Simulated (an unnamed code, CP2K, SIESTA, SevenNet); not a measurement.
## Running glassy 66SiO2-6Al2O3-14Na2O-14Li2O (mol %) (218 atoms) with CP2K

Aim: run glassy 66SiO2-6Al2O3-14Na2O-14Li2O (mol %) (218 atoms) in CP2K and see how near its forces come to a plane-wave reference.

Calculated with CP2K 2026.2; the method is named at each step.

**1. Starting point**

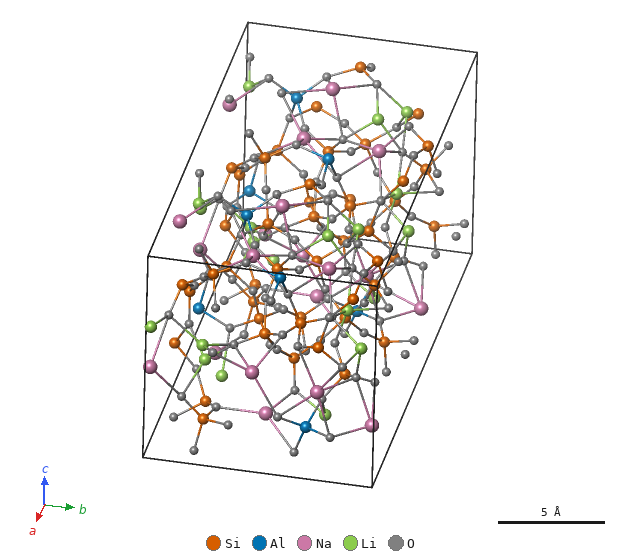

Start, viewed slightly off an axis; silicon orange, aluminium blue, sodium pink, lithium green, oxygen grey. Bonds to atoms that aren't drawn are left out. Some periodic images of atoms are drawn too.

The cell holds 218 atoms: 46 Si, 8 Al, 20 Na, 20 Li and 124 O. Cell: a = 22.145 Å, b = 11.072 Å, c = 11.072 Å, α = 90.0°, β = 90.0°, γ = 90.0°. 109 atoms (23 Si, 4 Al, 10 Na, 10 Li, 62 O) placed at random at 2.41 g/cm³, melted at 4000 K for 10 ps at fixed volume with the Morse and Coulomb pair potential with partial charges (Pedone, Malavasi, Menziani, Cormack and Segre, J. Phys. Chem. B 110, 11780 (2006)). Quenched from 4000 K to 300 K at 50 K/ps and fixed volume, held 10 ps at zero pressure, then minimised at fixed cell. The cell was repeated 2 x 1 x 1. Then every atom was moved at random, 0.03 Å r.m.s. a Cartesian component.

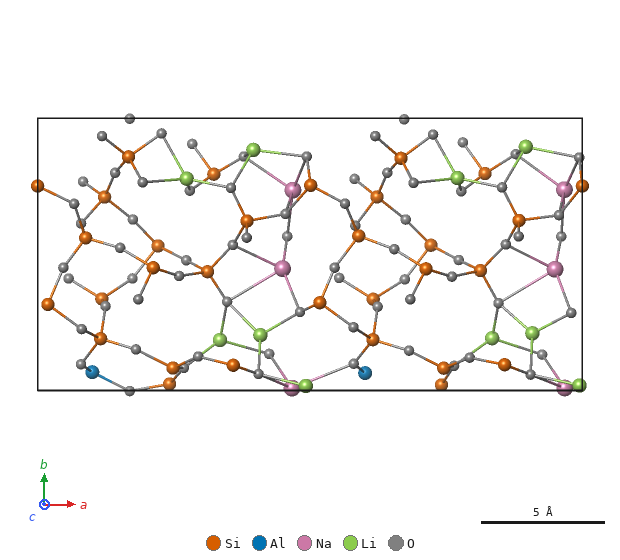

A slice 6 Å thick through the middle of the cell. Bonds to atoms that aren't drawn are left out.

The yardstick, on the same geometry:

| Quantity | Value |
| --- | --- |
| method | Kohn-Sham DFT, PBE, PAW, plane waves (unnamed code); cutoff 420 eV, Γ point, fermi-dirac smearing of 0.05 eV; PAW set soft_2 |
| r.m.s. force component | 1.638 eV/Å |
| longest force | 8.75 eV/Å |
| gap (highest filled to lowest empty level) | 2.415 eV |
| SCF cycles | 10 |
| time | 49 s on 8 threads of Arm Neoverse V1, shared host |
| CPU time | 6.1 min |

**2. PBE, DZVP-MOLOPT-SR, 900/40 Ry, OT DIIS**

Method: Kohn-Sham DFT, PBE, GTH-PBE pseudopotentials, Gaussian and plane waves, DZVP-MOLOPT-SR-GTH, orbital transformation.

Contents of input.inp:

```
&GLOBAL
  PROJECT cell
  RUN_TYPE ENERGY_FORCE
  PRINT_LEVEL LOW
&END GLOBAL
&FORCE_EVAL
  METHOD QS
  &DFT
    BASIS_SET_FILE_NAME BASIS_MOLOPT
    POTENTIAL_FILE_NAME GTH_POTENTIALS
    &MGRID
      CUTOFF 900
      REL_CUTOFF 40
      NGRIDS 5
    &END MGRID
    &QS
      EPS_DEFAULT 1.0E-10
    &END QS
    &SCF
      SCF_GUESS ATOMIC
      EPS_SCF 1.0E-06
      MAX_SCF 30
      &OT
        MINIMIZER DIIS
        PRECONDITIONER FULL_ALL
        ENERGY_GAP 0.001
      &END OT
      &OUTER_SCF
        EPS_SCF 1.0E-06
        MAX_SCF 8
      &END OUTER_SCF
      &PRINT
        &RESTART OFF
        &END RESTART
      &END PRINT
    &END SCF
    &XC
      &XC_FUNCTIONAL PBE
      &END XC_FUNCTIONAL
    &END XC
    &PRINT
      &MULLIKEN ON
      &END MULLIKEN
      &HIRSHFELD ON
        SHAPE_FUNCTION DENSITY
      &END HIRSHFELD
      &MO_CUBES
        NHOMO 1
        NLUMO 4
        WRITE_CUBE F
      &END MO_CUBES
    &END PRINT
  &END DFT
  &SUBSYS
    &CELL
      A 22.14458 0.00000 0.00000
      B 0.00000 11.07229 0.00000
      C 0.00000 0.00000 11.07229
    &END CELL
    &TOPOLOGY
      COORD_FILE_NAME structure.xyz
      COORD_FILE_FORMAT XYZ
    &END TOPOLOGY
    &KIND Si
      BASIS_SET DZVP-MOLOPT-SR-GTH-q4
      POTENTIAL GTH-PBE-q4
    &END KIND
    &KIND Al
      BASIS_SET DZVP-MOLOPT-SR-GTH-q3
      POTENTIAL GTH-PBE-q3
    &END KIND
    &KIND Na
      BASIS_SET DZVP-MOLOPT-SR-GTH-q9
      POTENTIAL GTH-PBE-q9
    &END KIND
    &KIND Li
      BASIS_SET DZVP-MOLOPT-SR-GTH-q3
      POTENTIAL GTH-PBE-q3
    &END KIND
    &KIND O
      BASIS_SET DZVP-MOLOPT-SR-GTH-q6
      POTENTIAL GTH-PBE-q6
    &END KIND
  &END SUBSYS
  &PRINT
    &FORCES ON
    &END FORCES
  &END PRINT
&END FORCE_EVAL
```

Contents of structure.xyz:

```xyz
218

Si 0.06953 5.15459 2.14005
Si 2.61040 3.72339 3.26898
Si 6.49390 2.00187 0.71771
Si 6.90911 4.82863 5.12802
Si 2.72489 7.86299 3.99599
Si 10.72130 9.86452 10.03947
Si 3.69704 9.49892 6.56033
Si 7.65494 10.38614 10.26567
Si 5.36519 0.26418 3.04776
Si 9.63821 2.96106 9.65958
Si 8.51371 6.89139 6.94830
Si 2.56368 2.10573 5.83377
Si 5.50470 0.91313 6.01569
Si 1.95426 6.20358 6.43510
Si 4.89572 5.87462 2.77881
Si 7.95655 1.02496 7.84140
Si 0.81581 9.38819 1.73569
Si 7.16576 8.79306 3.64112
Si 4.70107 4.99128 7.43715
Si 0.00155 8.31308 7.28656
Si 1.43120 5.77032 10.29568
Si 0.41898 3.49785 7.20042
Si 9.42053 2.54751 1.56429
Al 2.22575 0.74461 3.19723
Al 9.33084 7.51620 1.73093
Al 9.37447 5.96021 9.88612
Al 2.81192 3.02107 8.98417
Na 6.75808 4.21400 9.23739
Na 1.08996 1.31926 0.25212
Na 10.38094 8.14467 4.37068
Na 10.34285 0.09511 4.58647
Na 4.46789 5.07366 10.76016
Na 9.95842 4.95474 4.77946
Na 6.43477 7.79367 8.89238
Na 4.54119 0.14782 9.20672
Na 8.86580 10.50594 2.05369
Na 7.54798 5.21394 1.16558
Li 8.77258 9.78026 6.14567
Li 6.06164 8.61003 6.45880
Li 9.05625 2.24967 5.36397
Li 1.80766 0.51065 8.66495
Li 10.90421 0.18413 7.17839
Li 2.50677 8.28097 8.82174
Li 3.70479 2.27846 0.48519
Li 7.41268 2.05225 3.59263
Li 6.49102 7.75459 0.83131
Li 4.23183 7.24681 9.27714
O 3.35579 5.80122 6.79141
O 2.61860 10.34373 7.36396
O 0.02104 5.98291 9.50634
O 8.50197 6.21344 8.40365
O 3.85604 4.55403 2.73054
O 2.76121 3.42931 4.83892
O 7.73599 2.78269 1.34949
O 5.51932 6.14567 1.48922
O 8.98295 0.67054 6.66995
[... 158 atom lines left out ...]
O 12.85050 1.08896 4.88543
O 21.69571 3.15228 5.97505
O 21.28803 6.26238 2.66355
O 17.22494 8.09816 4.64859
```

Started as:

```bash
$ OMP_NUM_THREADS=1 mpirun -np 4 cp2k.psmp -i input.inp > output.txt
```

Numbers of over 12 decimals in the logs are rounded to 6 here.

The log of the run:

```text
CP2K| version string:                                       CP2K version 2026.2
 CP2K| Input file name                                                 input.inp
 GLOBAL| Basis set file name                                        BASIS_MOLOPT
 GLOBAL| Potential file name                                      GTH_POTENTIALS
 GLOBAL| Run type                                                   ENERGY_FORCE
 GLOBAL| Total number of message passing processes                             4
 GLOBAL| Number of threads for this process                                    1
 TOTAL NUMBERS AND MAXIMUM NUMBERS
  Total number of            - Atomic kinds:                                   5
                             - Atoms:                                        218
                             - Shell sets:                                   218
                             - Shells:                                      1070
                             - Primitive Cartesian functions:               1076
                             - Cartesian basis functions:                   2792
                             - Spherical basis functions:                   2614
  Maximum angular momentum of- Orbital basis functions:                        2
                             - Local part of the GTH pseudopotential:          6
                             - Non-local part of the GTH pseudopotential:      2
 SCF PARAMETERS         Density guess:                                    ATOMIC
                        max_scf:                                              30
                        eps_scf:                                        1.00E-06
                        Outer loop SCF in use
                        eps_scf                                         1.00E-06
                        max_scf                                                8
 Extrapolation method: initial_guess
 Number of electrons:                                                       1192
[... lines left out ...]
  Step     Update method      Convergence         Total energy    Change
[... lines left out ...]
  Exchange-correlation energy:                               -693.400693
  Total energy:                                             -3301.873951
  outer SCF iter =    1 RMS gradient =   0.40E-04 energy =      -3301.8739505335
  ----------------------------------- OT ---------------------------------------
  Minimizer      : DIIS                : direct inversion
                                         in the iterative subspace
                                         using   7 DIIS vectors
                                         safer DIIS on
  Preconditioner : FULL_ALL            : diagonalization, state selective
  Precond_solver : DEFAULT
  stepsize       :    0.15000000                  energy_gap     :    0.00100000
  eps_taylor     :   0.10000E-15                  max_taylor     :             4
  ----------------------------------- OT ---------------------------------------
  Step     Update method      Convergence         Total energy    Change
[...]
4 OT DIIS     0.15E+00     0.00000172     -3301.8798407001 -3.67E-05
     5 OT DIIS     0.15E+00     0.00000061     -3301.8798408739 -1.74E-07
  *** SCF run converged in     5 steps ***
  Electronic density on regular grids:      -1191.9999999816        0.0000000184
  Core density on regular grids:             1191.9999999313       -0.0000000687
  Total charge density on r-space grids:       -0.0000000502
  Total charge density g-space grids:          -0.0000000502
  Overlap energy of the core charge distribution:               4.99003e-06
  Self energy of the core charge distribution:              -8332.048278
  Core Hamiltonian energy:                                   2311.370236
  Hartree energy:                                            3412.199664
  Exchange-correlation energy:                               -693.401468
  Total energy:                                             -3301.879841
  outer SCF iter =    2 RMS gradient =   0.61E-06 energy =      -3301.8798408739
  outer SCF loop converged in   2 iterations or   35 steps
 !-----------------------------------------------------------------------------!
                     Mulliken Population Analysis
 #  Atom  Element  Kind  Atomic population                           Net charge
       1     Si       1          3.337988                              0.662012
       2     Si       1          3.212694                              0.787306
       3     Si       1          3.366476                              0.633524
[...]
217     O        5          6.605962                             -0.605962
     218     O        5          6.640420                             -0.640420
 # Total charge                           1192.000000                 -0.000000
 !-----------------------------------------------------------------------------!
 !-----------------------------------------------------------------------------!
                           Hirshfeld Charges
  #Atom  Element  Kind  Ref Charge     Population                    Net charge
      1       Si     1       4.000          3.486                         0.514
      2       Si     1       4.000          3.481                         0.519
      3       Si     1       4.000          3.524                         0.476
[...]
217       O      5       6.000          6.312                        -0.312
    218       O      5       6.000          6.438                        -0.438
  Total Charge                                                           -0.000
 !-----------------------------------------------------------------------------!
  Eigenvalues of the occupied subspace spin            1
      -1.81145289     -1.80690242     -1.80386962     -1.79705317
      -1.78875710     -1.78515367     -1.78454191     -1.78050293
      -1.77843512     -1.77829472     -1.77584372     -1.76901414
[...]
0.13304406      0.13595520      0.13979856      0.14419995
 Fermi Energy [eV] :    3.923880
  Using OT eigensolver for additional unoccupied orbitals spin            1
  Lowest Eigenvalues of the unoccupied subspace spin            1
 OT| Eigensolver reached convergence in 283 iterations
       0.22607385      0.23778047      0.24947499      0.26454289
 HOMO - LUMO gap [eV] :    2.227902
 ENERGY| Total FORCE_EVAL ( QS ) energy [hartree]          -3301.879841
 FORCES| Atomic forces [hartree/bohr]
 FORCES|   Atom     x               y               z               |f|
 FORCES|      1  5.97744154E-02 -5.44241164E-02 -5.59103548E-02   9.82900451E-02
 FORCES|      2 -8.00328399E-05  2.42983678E-03  5.66966921E-03   6.16892705E-03
 FORCES|      3  5.18902179E-02 -5.81148792E-02 -5.15356913E-03   7.80800434E-02
[...]
FORCES|    217 -2.69215536E-02  1.77389076E-02  7.52855614E-02   8.18984410E-02
 FORCES|    218  4.72018443E-03  5.19613721E-03 -1.63445463E-02   1.77883157E-02
 FORCES| Sum     1.25714994E-03  4.40458348E-02 -8.31952286E-03
 FORCES| Total atomic force                                       4.48422842E-02
```

Banners, paths, timers and routine set-up lines are dropped from the logs unmarked, and long logs keep their key lines alone; longer cuts are marked.

Numbers from this run, and their distance from the reference:

```
r.m.s. force component                           : 1.629 eV/Å
r.m.s. difference of force components            : 136.7 meV/Å
longest difference of force vectors              : 915.1 meV/Å
force difference over r.m.s. force               : 8.349 %
slope of forces against the reference's          : 0.9914
correlation of force components                  : 0.9965
gap (highest filled to lowest empty level) : 2.228 eV
gap difference                                   : -0.1873 eV
```

Length of the force difference by element (eV/Å):

```tsv
element	atoms	mean	most
Al	8	0.17	0.27
Li	20	0.092	0.17
Na	20	0.56	0.92
O	124	0.11	0.28
Si	46	0.23	0.59
```

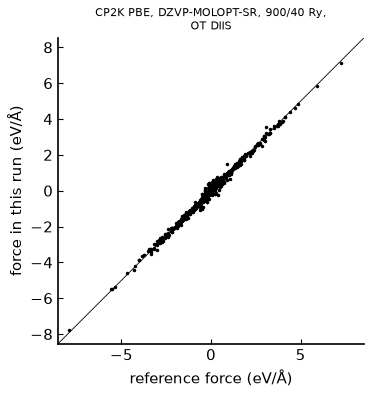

Force components against those of the reference; the line marks equality.

The surroundings of Si12, picked at random, nearest first, numbered as they follow in the input and with coordinates relative to it.

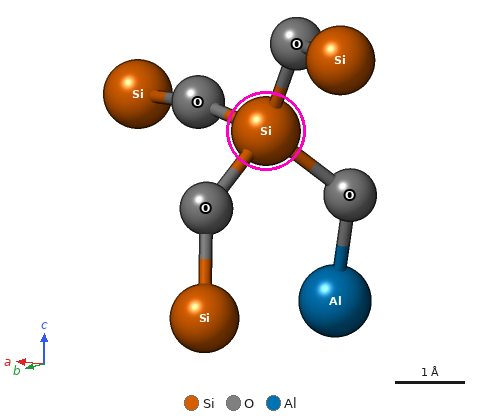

The atoms of the table, within 3.2 Å (arrows a, b, c point along x, y, z); some may hide others; the central atom is ringed.

```tsv
atom	x	y	z	distance (Å)	bonds	Hirshfeld charge (e)	Fx	Fy	Fz (eV/Å)
Si12	0.00	0.00	0.00	0.00	4	0.55	-1.97	0.57	-4.41
O76	1.43	-0.44	0.27	1.52	2	-0.26	4.85	-1.21	1.53
O94	-0.77	0.39	1.39	1.64	3	-0.18	0.22	-0.50	1.89
O106	-0.80	-1.04	-1.01	1.65	3	-0.33	-0.98	-0.07	1.80
O53	0.20	1.32	-0.99	1.67	2	-0.28	-0.13	0.10	1.72
Si22	-2.14	1.39	1.37	2.90	4	0.51	0.42	2.43	-2.83
Al24	-0.34	-1.36	-2.64	2.99	4	0.48	0.07	-0.74	0.30
Si2	0.05	1.62	-2.56	3.03	4	0.52	0.00	0.12	0.29
Si13	2.94	-1.19	0.18	3.18	4	0.59	-4.59	-1.24	-1.09
```

Forces lie 8.3 % from the reference's.

The forces add up to 2.3 eV/Å instead of zero, usually a sign of too coarse a grid.

**3. PBE, SZV-MOLOPT-SR, 900/40 Ry, TRS4 filter 1e-06, SCF 1e-06**

Method: Kohn-Sham DFT, PBE, GTH-PBE pseudopotentials, Gaussian and plane waves, SZV-MOLOPT-SR-GTH, linear-scaling purification of the density matrix.

Contents of input.inp:

```
&GLOBAL
  PROJECT cell
  RUN_TYPE ENERGY_FORCE
  PRINT_LEVEL LOW
&END GLOBAL
&FORCE_EVAL
  METHOD QS
  &DFT
    BASIS_SET_FILE_NAME BASIS_MOLOPT
    POTENTIAL_FILE_NAME GTH_POTENTIALS
    &MGRID
      CUTOFF 900
      REL_CUTOFF 40
      NGRIDS 5
    &END MGRID
    &QS
      EPS_DEFAULT 1.0E-10
      LS_SCF T
    &END QS
    &LS_SCF
      PURIFICATION_METHOD TRS4
      EPS_FILTER 1.0E-06
      EPS_SCF 1.0E-06
      MAX_SCF 60
      S_PRECONDITIONER ATOMIC
      MIXING_FRACTION 0.45
      REPORT_ALL_SPARSITIES F
    &END LS_SCF
    &XC
      &XC_FUNCTIONAL PBE
      &END XC_FUNCTIONAL
    &END XC
    &PRINT
      &MULLIKEN ON
      &END MULLIKEN
    &END PRINT
  &END DFT
  &SUBSYS
    &CELL
      A 22.14458 0.00000 0.00000
      B 0.00000 11.07229 0.00000
      C 0.00000 0.00000 11.07229
    &END CELL
    &TOPOLOGY
      COORD_FILE_NAME structure.xyz
      COORD_FILE_FORMAT XYZ
    &END TOPOLOGY
    &KIND Si
      BASIS_SET SZV-MOLOPT-SR-GTH-q4
      POTENTIAL GTH-PBE-q4
    &END KIND
    &KIND Al
      BASIS_SET SZV-MOLOPT-SR-GTH-q3
      POTENTIAL GTH-PBE-q3
    &END KIND
    &KIND Na
      BASIS_SET SZV-MOLOPT-SR-GTH-q9
      POTENTIAL GTH-PBE-q9
    &END KIND
    &KIND Li
      BASIS_SET SZV-MOLOPT-SR-GTH-q3
      POTENTIAL GTH-PBE-q3
    &END KIND
    &KIND O
      BASIS_SET SZV-MOLOPT-SR-GTH-q6
      POTENTIAL GTH-PBE-q6
    &END KIND
  &END SUBSYS
  &PRINT
    &FORCES ON
    &END FORCES
  &END PRINT
&END FORCE_EVAL
```

structure.xyz is that of step 2.

The log of the run:

```text
CP2K| version string:                                       CP2K version 2026.2
 CP2K| Input file name                                                 input.inp
 GLOBAL| Basis set file name                                        BASIS_MOLOPT
 GLOBAL| Potential file name                                      GTH_POTENTIALS
 GLOBAL| Run type                                                   ENERGY_FORCE
 GLOBAL| Total number of message passing processes                             4
 GLOBAL| Number of threads for this process                                    1
[... lines left out ...]
 Re-scaling the density matrix to get the right number of electrons
[... lines left out ...]
 SCF run converged in     6 steps.
[... lines left out ...]
                     Mulliken Population Analysis
 #  Atom  Element  Kind  Atomic population                           Net charge
       1     Si       1          2.380205                              1.619795
       2     Si       1          2.367132                              1.632868
       3     Si       1          2.473723                              1.526277
[...]
217     O        5          6.928973                             -0.928973
     218     O        5          6.860977                             -0.860977
 # Total charge                           1192.000650                 -0.000650
 !-----------------------------------------------------------------------------!
 ENERGY| Total FORCE_EVAL ( QS ) energy [hartree]          -3286.806123
 FORCES| Atomic forces [hartree/bohr]
 FORCES|   Atom     x               y               z               |f|
 FORCES|      1  6.44548196E-02 -6.67636199E-02 -4.86496901E-02   1.04778801E-01
 FORCES|      2  9.72818174E-04  2.48935877E-02  4.83730588E-04   2.49172848E-02
 FORCES|      3  5.71648685E-02 -7.83546555E-02 -6.04233290E-04   9.69929860E-02
[...]
FORCES|    217 -5.93064169E-02  5.43655769E-02  1.02412282E-01   1.30234951E-01
 FORCES|    218 -3.73034150E-02 -2.63363041E-02  3.20678143E-02   5.57986594E-02
 FORCES| Sum     3.23321780E-03  4.62511385E-02 -9.04970296E-03
 FORCES| Total atomic force                                       4.72389525E-02
```

Numbers from this run, and their distance from the reference:

```
r.m.s. force component                  : 2.518 eV/Å
r.m.s. difference of force components   : 1136 meV/Å
longest difference of force vectors     : 4619 meV/Å
force difference over r.m.s. force      : 69.34 %
slope of forces against the reference's : 1.442
correlation of force components         : 0.9377
```

This is a coarse setting, run to see what it loses.

Against the first run (8.3 %), the force difference from the reference is 69 % (6 SCF steps against 35).

The forces add up to 2.4 eV/Å instead of zero, usually a sign of too coarse a grid.

**4. The ladder**

Differences are against the plane-wave reference, forces as r.m.s. over components; share is that over the reference's r.m.s. force, slope the least-squares factor from reference forces to these. Total energies of different programs have different zeros and aren't compared.

```tsv
run	Δ force, r.m.s. (meV/Å)	share (%)	slope	Δ gap (eV)	cores	CPU time	memory (GiB)
reference	-	-	-	-	8	6.1 min	5.1
CP2K PBE, DZVP-MOLOPT-SR, 900/40 Ry, OT DIIS	137	8.35	0.991	-0.187	4	-	-
CP2K PBE, SZV-MOLOPT-SR, 900/40 Ry, TRS4 filter 1e-06, SCF 1e-06 (coarse)	1136	69.3	1.442	-	4	-	-
```

Rows marked coarse were listed beforehand as settings not expected to be converged; some can still land near the reference.

CPU time is summed over cores on a shared host, where runs went side by side, so it is rough.

Further runs of this program without a result: CP2K PBE, SZV-MOLOPT-SR, 900/40 Ry, OT DIIS (cut off at its time limit).

**5. Summary of results**

| Quantity | Value |
| --- | --- |
| nearest in forces | CP2K PBE, DZVP-MOLOPT-SR, 900/40 Ry, OT DIIS, 8.3 % |

**Reading.** The PBE run in local orbitals, coarse settings apart, differs by 8.3 % (CP2K PBE, DZVP-MOLOPT-SR, 900/40 Ry, OT DIIS); basis, grid and potentials can all enter. Runs with settings chosen to be coarse differ by 69 % (CP2K PBE, SZV-MOLOPT-SR, 900/40 Ry, TRS4 filter 1e-06, SCF 1e-06), their programs' other errors included. At the same functional, the gap of CP2K PBE, DZVP-MOLOPT-SR, 900/40 Ry, OT DIIS lies 0.19 eV below the reference's 2.42 eV. The quench rate of 50 K/ps is many orders above laboratory rates, so the cell is likely richer in defects and strain than a real sample. The network of bonds at the start is that of the classical potential that made the cell, and needn't be the one that DFT or experiment would give. The electronic-structure runs sample only Γ, in a cell whose shortest periodic width is 11 Å.

[Also dropped from logs without a mark: logging warnings of Python, and SIESTA's first energy breakdown and zero terms.]

[Logs are printed without paths, hosts, clocks, repeated set-up lines and the standing remarks that a program may print on its own settings, such as how far it seeks lower states.]

[Hosts, paths, dates, database ids (printed as entryN), source tags and the programs' standing remarks are cut or masked in the printed files.]
